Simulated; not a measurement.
Geometry relaxation of In₇Ga₆CuP₁₄ (part 1 of 3)

- system: In₇Ga₆CuP₁₄ (defect cell, 28 atoms in the cell)
- method: DFT PBE, scalar-relativistic, plane waves, PAW, spin-polarised

The structure derives from a Materials Project entry. It belongs to a series of runs on one base structure; here: Cu on a Ga site (a), charge +0, atoms relaxed at the host's cell, started again with a moment of 2 μB. Figures and captions count atoms from 1; the log counts them from 0 in places.

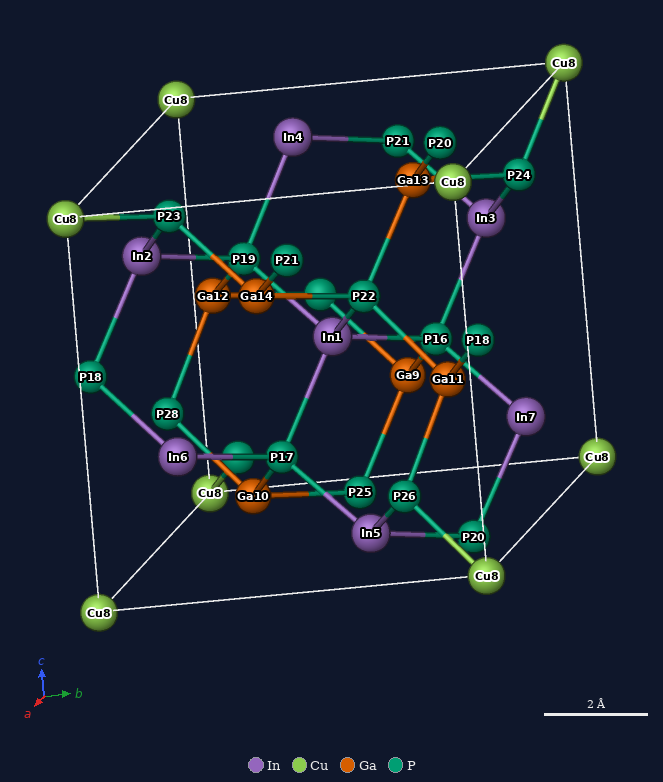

*The input geometry (ball-and-stick view of the cell of the calculation, seen slightly off an axis; atoms are numbered from 1 in the order of the input). An atom can appear more than once, as a periodic image.*

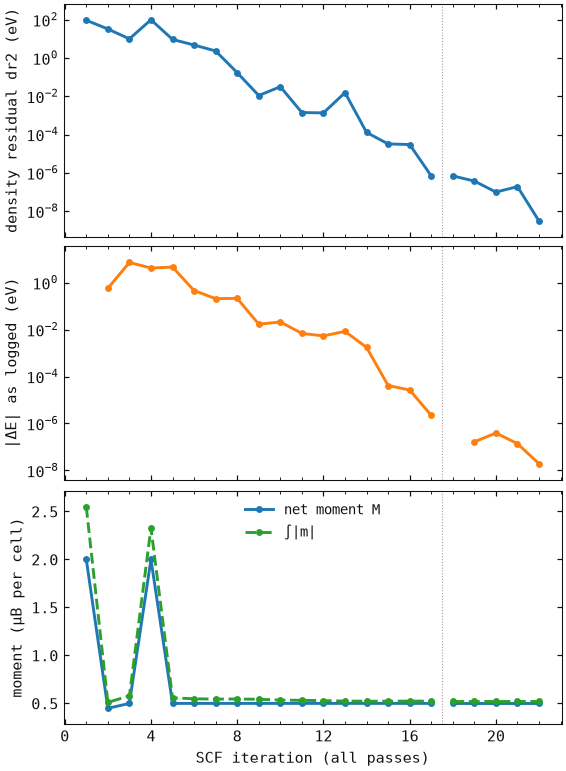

*Convergence of the self-consistent field: density residual dr2, size of the energy change and magnetic moment against the SCF iteration. The dotted lines part the SCF passes of the relaxation: geometry steps, rejected trials and re-solves on a re-selected basis.*

The passes take 17 and 5 iterations. The net moment goes from 2.0 to 0.5 μB per cell.

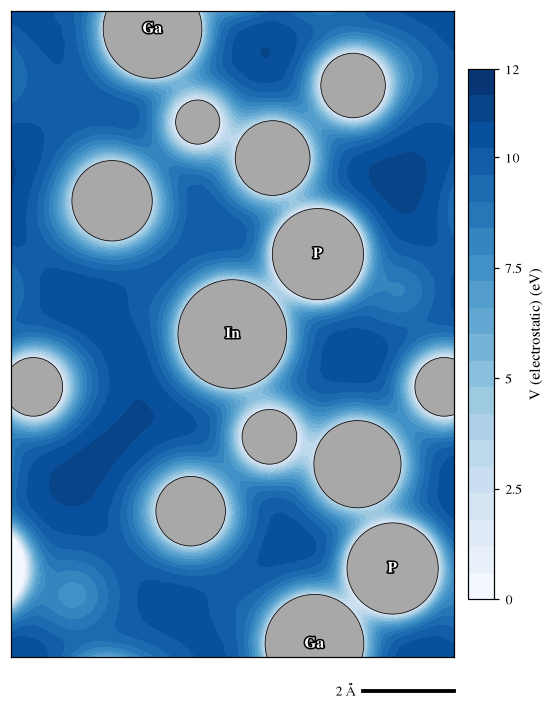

*Electrostatic potential energy of an electron on the (101̄) plane of the calculation cell. Grey discs, where drawn, cover atomic cores.*

Outside the cores the potential energy rises away from the atoms and is highest about 2.4 Å from the nearest atoms; outside the discs it spans about 10 eV, and its zero is arbitrary. Core electrons are frozen (PAW), so the fields are smoothed inside the atomic spheres.

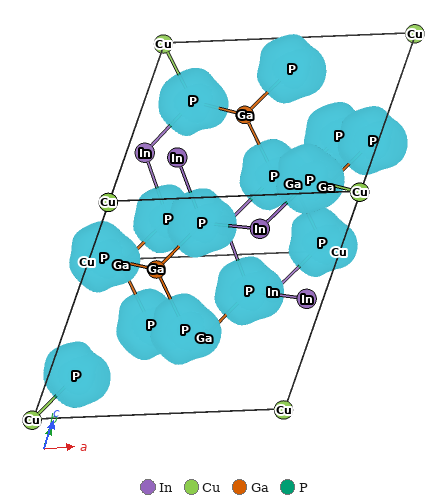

*Isosurface of the electron localisation function at 0.7 (cyan), seen at an oblique angle. Only the valence region is drawn (cores and ρ < 0.01 e/Å³ removed). Sticks mark near contacts. The outline is the calculation cell.*

Values along the shortest contacts: Cu–P (2.30 Å): the ELF is about 0.50 at the midpoint. Ga–P (2.39 Å): the ELF is about 0.75 at the midpoint.

The input that produced these results follows, with the program's output.

The input:
```yaml
crystal:
  lattice:
    - [-4.0533365428, 4.6803898881, 6.6453272024]
    - [-2.0266682714, -5.8504873602, 6.6453272024]
    - [6.0800048141, 1.170097472, 6.6453272024]
  atoms:
    - { symbol: In, position: [0.5003163558, 0.5011735141, 0.5006937211] }
    - { symbol: In, position: [0.6456162357, 0.0752052818, 0.7885509653] }
    - { symbol: In, position: [0.0746534499, 0.7890250032, 0.6455419879] }
    - { symbol: In, position: [0.2123749405, 0.3539095627, 0.9334248108] }
    - { symbol: In, position: [0.7884442612, 0.6457649495, 0.0748555384] }
    - { symbol: In, position: [0.9332657082, 0.2129082758, 0.3534166161] }
    - { symbol: In, position: [0.3532384008, 0.9336539332, 0.212332095] }
    - { symbol: Cu, position: [-0.0032143244, -0.0025801743, -0.003173706], spin: 2.0 }
    - { symbol: Ga, position: [0.1373743136, 0.5732472973, 0.2857067346] }
    - { symbol: Ga, position: [0.573055238, 0.2861535131, 0.1374910276] }
    - { symbol: Ga, position: [0.7179494712, 0.8544668864, 0.4246253499] }
    - { symbol: Ga, position: [0.2859087036, 0.1376629094, 0.5732071799] }
    - { symbol: Ga, position: [0.4246426579, 0.7181374134, 0.85453263] }
    - { symbol: Ga, position: [0.8545397676, 0.4252991567, 0.7175949945] }
    - { symbol: P, position: [0.1119620886, 0.1129244085, 0.1120153904] }
    - { symbol: P, position: [0.2609876488, 0.6916759582, 0.4040946055] }
    - { symbol: P, position: [0.6909027588, 0.4045619054, 0.261521537] }
    - { symbol: P, position: [0.8334137661, 0.9765981124, 0.5481170335] }
    - { symbol: P, position: [0.4040335139, 0.2618997433, 0.6912519222] }
    - { symbol: P, position: [0.5481130057, 0.8341057171, 0.9760047992] }
    - { symbol: P, position: [0.9759740886, 0.5488685354, 0.83354844] }
    - { symbol: P, position: [0.6296212453, 0.6303117236, 0.6299065337] }
    - { symbol: P, position: [0.7804486826, 0.1965264, 0.9191826995] }
    - { symbol: P, position: [0.1957172561, 0.9198234121, 0.780461004] }
    - { symbol: P, position: [0.3422302087, 0.4885848106, 0.0584058278] }
    - { symbol: P, position: [0.9193655503, 0.7807836495, 0.1955511055] }
    - { symbol: P, position: [0.0585036861, 0.3425509463, 0.4882233644] }
    - { symbol: P, position: [0.4880924048, 0.0586949948, 0.3421121127] }
  host:
    lattice:
      - [2.0266682714, 1.170097472, 6.6453272024]
      - [-2.0266682714, 1.170097472, 6.6453272024]
      - [0.0, -2.3401949441, 6.6453272024]
    atoms:
      - { symbol: In, position: [0.5005253616, 0.5005253616, 0.5005253616] }
      - { symbol: Ga, position: [0.0002193312, 0.0002193312, 0.0002193312] }
      - { symbol: P, position: [0.1194909212, 0.1194909212, 0.1194909212] }
      - { symbol: P, position: [0.629763386, 0.629763386, 0.629763386] }
basis:
  ecutwfc: 420
  xc_grid: 2
kpoints:
  mp_grid: { grid: [2, 2, 2], shift: [0.5, 0.5, 0.5] }
hamiltonian:
  xc: pbe
scf:
  occupations: { method: gaussian, width: 0.01 }
output:
  forces: true
  stress: false
  eigenvalues: true
  populations: true
  charged_corrections:
    defect_position: [0.00021933, 0.00021933, 0.00021933]
    epsilon: [[14.5266, 0.0, 0.0], [0.0, 14.5266, 0.0], [0.0, 0.0, 14.0868]]
  write_density: true
  write_potential: true
  elf: true
  volumetric_format: npy
magnetization:
  spin_polarized: true
relax:
  adjacent_minimum: "off"
  f_tol: 0.025
  max_steps: 45
```

Command:
```bash
dft run input.yaml --threads 4 --pin off --max-ram 10240MiB --backend cpu --events-out ev --progress --plain --runs-dir out
```

What the program printed:
```
Engine: dft, x86_64-unknown-linux-gnu
Pseudopotentials: kind: paw
Pseudopotential: In, paw, valence charge 13, recommended cutoff 420 eV (normal), In.paw
Pseudopotential: Cu, paw, valence charge 19, recommended cutoff 420 eV (normal), Cu.paw
Pseudopotential: Ga, paw, valence charge 13, recommended cutoff 420 eV (normal), Ga.paw
Pseudopotential: P, paw, valence charge 5, recommended cutoff 420 eV (normal), P.paw
Functional definition: PBE
  parameter kappa = 0.804
  parameter beta = 0.06672455060314922
  exchange = pbe_x(kappa = kappa, mu = beta*pi^2/3)
  correlation = pbe_c(beta = beta)
Crystal: 28 atoms, lattice volume = 661.866 Å³
Basis set: ecut = 420 eV, 12899 PW (Γ), exchange–correlation on 128×128×128 points (8 copies of the dense FFT grid, shifted against one another)
Bands: 158, of which v1, the nominal top of the filled ones, is band 129 counted from 1 (128 counted from 0)
Symmetry: 1 space group operations
Space group: P1 (ITA 1), of the structure as read, at distance tolerance 8.7e-5 Å
Magnetic group: BNS 1.1 (UNI 1), of the structure as read, at distance tolerance 8.7e-5 Å
k-points: 4 of 8 (time reversal used)
Non-local potential: In, projectors of the file, l = 0: 2, l = 1: 2, l = 2: 2, l = 3: 2
Non-local potential: Cu, projectors of the file, l = 0: 3, l = 1: 2, l = 2: 3, l = 3: 1
Non-local potential: Ga, projectors of the file, l = 0: 2, l = 1: 2, l = 2: 3, l = 3: 1
Non-local potential: P, projectors of the file, l = 0: 2, l = 1: 2, l = 2: 2
PAW form: soft (Blöchl's): semilocal exchange-correlation on the pseudo side does not see the compensation charge
PAW one-centre angular grid: In, 590 points (default); XC on 64 Gauss nodes
PAW one-centre angular grid: Cu, 590 points (default); XC on 64 Gauss nodes
PAW one-centre angular grid: Ga, 590 points (default); XC on 64 Gauss nodes
PAW one-centre angular grid: P, 110 points (default); XC on 64 Gauss nodes
Initial density: superposition of atomic densities (chi_scale 0.1, normalization cell)
Starting moments: Σ|m| = 2 μB on 1 of 28 sites
Initial wavefunctions: pseudopotential atomic-orbital guess
Functional: x = pbe(κ = 0.804, μ = 0.2195149727645171), c = pbe(β = 0.06672455060314922)
```

The PBE relaxation behind this (28 atoms in its input) took 40 s (wall time) on 4 threads of AMD EPYC 9R45 (Zen 5), with a peak memory of 2.5 GiB. The machine was shared, so the time is rough. The program was a development build.
